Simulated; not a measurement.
Consider HgTe.

The calculation's input:

```
crystal:
  lattice:
    - [0.0, 3.384675, 3.384675]
    - [3.384675, 0.0, 3.384675]
    - [3.384675, 3.384675, 0.0]
  atoms:
    - { symbol: Hg, position: [0.0, 0.0, 0.0] }
    - { symbol: Te, position: [0.75, 0.75, 0.75] }
basis:
  ecutwfc: 420
kpoints:
  mp_grid: { grid: [14, 14, 14] }
hamiltonian:
  xc: pbesol
scf:
  occupations: { method: gaussian, width: 0.15 }
output:
  forces: true
  stress: true
  eigenvalues: true
  write_density: true
  write_potential: true
  elf: true
  volumetric_format: npy
```

Launched as:

```sh
dft run input.yaml --threads 1 --pin off --max-ram 2560MiB --backend cpu --events-out ev --progress --plain --runs-dir out
```

Below, planes, directions and counts refer to the conventional cell (a = 6.77 Å, b = 6.77 Å, c = 6.77 Å, α = 90.00°, β = 90.00°, γ = 90.00°).

Space group F-43m; changed on purpose from its base cell (strain +0.050 along x and y, +0.050 along z, atoms carried along); computed pressure about −4 GPa in this cell.

All numbers below come from DFT PBEsol, scalar-relativistic, plane waves, PAW.

Question: What can the converged valence pseudo-density and electron localisation function tell about the bonding?

Answer: Hg–Te (2.93 Å): ρ is about 0.31 e/Å³ halfway; the ELF is about 0.40 at the midpoint and 0.25 at its lowest between the atoms.

Question: Does the calculation give a band gap?

Answer: It is gapless in this calculation (a metal or semimetal).

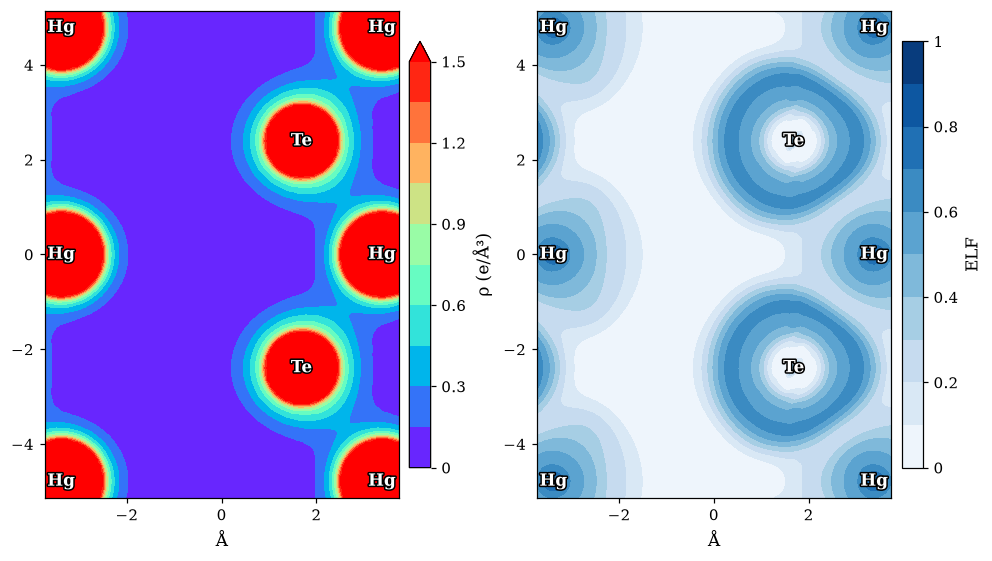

Computed valence pseudo-density and electron localisation function on the (110) plane of the conventional cell, in this order. 

Core electrons are frozen (PAW), and the valence fields are smoothed inside the atomic spheres.

The PBEsol single point behind this (2 atoms in its input) took 22 s of wall time on one thread of Arm Neoverse V1, with a peak memory of 0.44 GiB. The host was shared with other jobs. The program was a development build.
